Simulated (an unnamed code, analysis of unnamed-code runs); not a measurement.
# B2O3 (hole on O): energy with the carrier kept on the first site against fraction of the hop, fitted and tested on a withheld row

System: B2O3 (hole on O), 32 B and 48 O in the cell. Cell as run: a = 9.088, b = 9.088, c = 8.268 Å, angles 90.0, 90.0, 61.2°, 80 atoms. From the study “B2O3 (Cmc2_1): a line between two O sites for an added hole”.

Method: energies of the points on the straight line between the two relaxed structures, PBEsol+U (O p 7.0 eV); PAW set soft_1 (analysis of the unnamed code runs 0.2.0). Settings shared by all rows: cutoff 420 eV, 1×1×1 k-mesh, smearing width 0.01 eV. The cell carries charge +1 in a uniform background. A straight line need not be the lowest path, so the true barrier at this U can be lower, or higher if the ends can still break their symmetry; the top can also fall between the computed points, which would raise it. Limits: sampling at the zone centre alone can move energies of charged and open-shell states by tenths of an eV or more in cells of this size; the images are only 8.3 Å apart; gap and trapping depend on the U chosen (O p 7.0 eV).

Atoms on the straight line between the two relaxed structures; the second site's minimum lies at 0.850 eV.

The table, with one value held back:

| fraction of the hop | energy with the carrier kept on the first site (eV) |
| --- | --- |
| 0 | 0.000 |
| 0.125 | 0.044 |
| 0.25 | 0.172 |
| 0.375 | ? |
| 0.5 | 0.669 |
| 0.625 | 1.032 |

Choose a law, fit it, and give the withheld energy with the carrier kept on the first site (fraction of the hop = 0.375).

**Law.** A carrier kept on its first site sees a nearly harmonic surface as the atoms move towards the structure of the second site, so its energy rises as λ x² from the minimum, with a cubic term for anharmonicity. In symbols, E = c2 x² + c3 x³, with energy with the carrier kept on the first site in eV.

**Fit.** Least squares on 4 rows gives c2 = 2.81957 and c3 = -0.28479.

| fraction of the hop | computed | fit | computed − fit |
| --- | --- | --- | --- |
| 0.125 | 0.044 | 0.0435 | 0.0005 |
| 0.25 | 0.172 | 0.1718 | 0.0002 |
| 0.5 | 0.669 | 0.6693 | -0.0003 |
| 0.625 | 1.032 | 1.0319 | 0.0001 |

Carried on to x = 1 the fit gives c2 + c3 = 2.53 eV, an estimate of the reorganisation energy beyond the rows computed; at x = 1/2 it gives 0.669 eV.

**Prediction.** At fraction of the hop = 0.375 the law predicts 0.3815 eV. The computed value is 0.382 eV, within one unit of its last digit of the prediction. The row lies between fitted rows, so this is an interpolation. The miss is of the size of the rounding of the printed values.

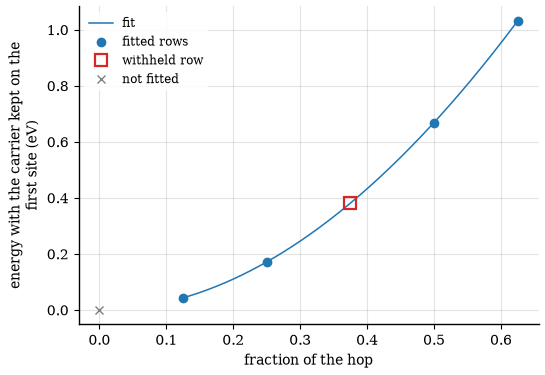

The rows, the fitted law and the withheld row.

Measured cost of this study's runs, whether or not they are used above (unnamed code, B2O3, 80 atoms, k-mesh 1×1×1, cutoff 420 eV), all on 8 threads of Arm Neoverse V2, shared host:

| run | level | charge | runs | wall time |
| --- | --- | --- | --- | --- |
| relaxation of atoms | PBEsol+U | 0 | 1 | 11 s |
| relaxation of atoms | PBEsol+U, spin-polarised | +1 | 2 | 68 s to 1.8 min each |
| SCF, from a saved state | PBEsol+U, spin-polarised | +1 | 10 | 7.2 to 61 s each |
| SCF | PBEsol+U, spin-polarised | +1 | 1 | 15 s |

Each time is that of one step. Some steps read the files of earlier runs, which need not all be listed here.

[Hosts, paths, dates, database ids (printed as entryN), source tags and the programs' standing remarks are cut or masked in the printed files.]
